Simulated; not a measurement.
# Energy cuts through the bands of monolayer InGaCdS₄

A single sheet of InGaCdS₄, cut from the crystal (space group P3̄m1), with relaxed atoms (a = 3.802 Å in the plane). On the left, the states along lines of the zone; on the right, cuts at fixed wave vector, each scaled to its own maximum. Taken from a PBEsol calculation by the program (a plane-wave cutoff of 420 eV and 12 × 12 × 1 k-points). Zero is the highest filled state on the path.

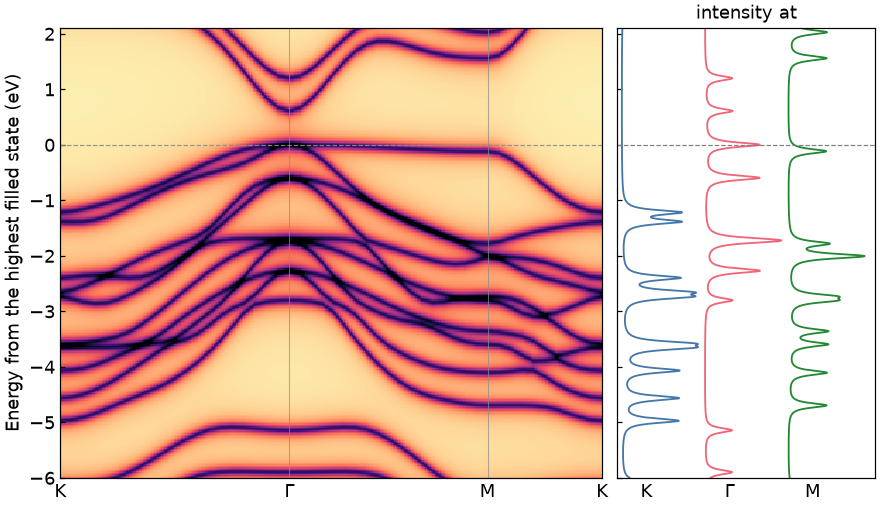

The gap on the path is 0.61 eV and direct, at Γ. Read downwards, the filled peaks at M begin at −0.12, −1.78 and −2.01 eV.

For this picture levels are drawn 100 meV wide (full width at half height), and joined by number between the computed points, so a crossing can look like a narrow gap; dark means much weight. No photoemission matrix elements are included. Photoemission itself sees only the part below zero. Whether InGaCdS₄ takes this crystal structure at room conditions isn't tested here. Gaps from this functional are too small as a rule. Spin–orbit coupling is left out; a second run with it takes the gap on the mesh from 0.61 to 0.59 eV.

Cost of the run (SCF, states at listed k-points, fields at the nuclei and DOS, PBEsol, CdInGaS4, 7 atoms, k-mesh 12×12×1, cutoff 420 eV): 18 s of wall time on 4 threads of Intel Xeon at 2.60GHz (Ice Lake), shared host.
